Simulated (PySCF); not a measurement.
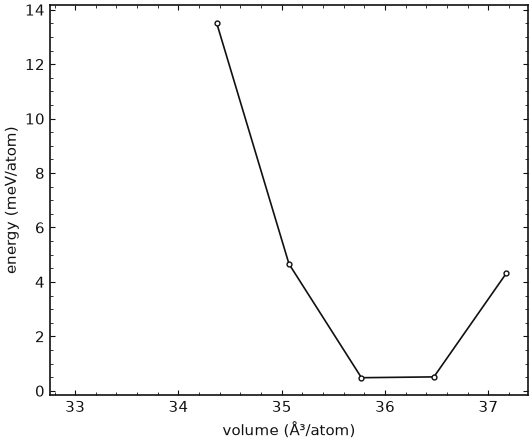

The picture above shows the energy against volume for Bi, space group R-3m (No. 166).

Cell as given: a = 4.729 Å, b = 4.729 Å, c = 4.729 Å, α = 57.30°, β = 57.30°, γ = 57.30°; 2 atoms.

How it was computed, with PySCF 2.14.0: periodic DFT in Gaussian orbitals, no spin polarisation; energies at scaled volumes of the given cell, shape and fractions fixed, counted from the fit's minimum, third-order Birch-Murnaghan fit. Level: PBEsol.

```
         setting                           value
          k mesh                           7×7×7
     occupations                     Fermi–Dirac
  smearing width                         0.05 eV
      potentials          DZVP MOLOPT SR/GTH PBE
  density cutoff                           50 Ha
program settings  basis Bi DZVP-MOLOPT-SR-GTH-q5
```

The points at volume 32.97 Å³/atom and 33.67 Å³/atom are left out of the plot. What values does the calculation give there?

| volume (Å³/atom) | energy (meV/atom) |
| --- | --- |
| 32.97 | 47.59 |
| 33.67 | 27.63 |

Keep in mind: spin-orbit coupling left out, heavy elements; shape and atomic fractions are frozen while scaling, which makes layered, chain and framework solids too stiff.

Run time: a run of the PySCF calculation behind this (2 atoms in its input) needed 35 min of wall time on 2 threads of Intel Xeon at 2.5 GHz (Skylake/Cascade Lake). The host was shared, so the time is rough.
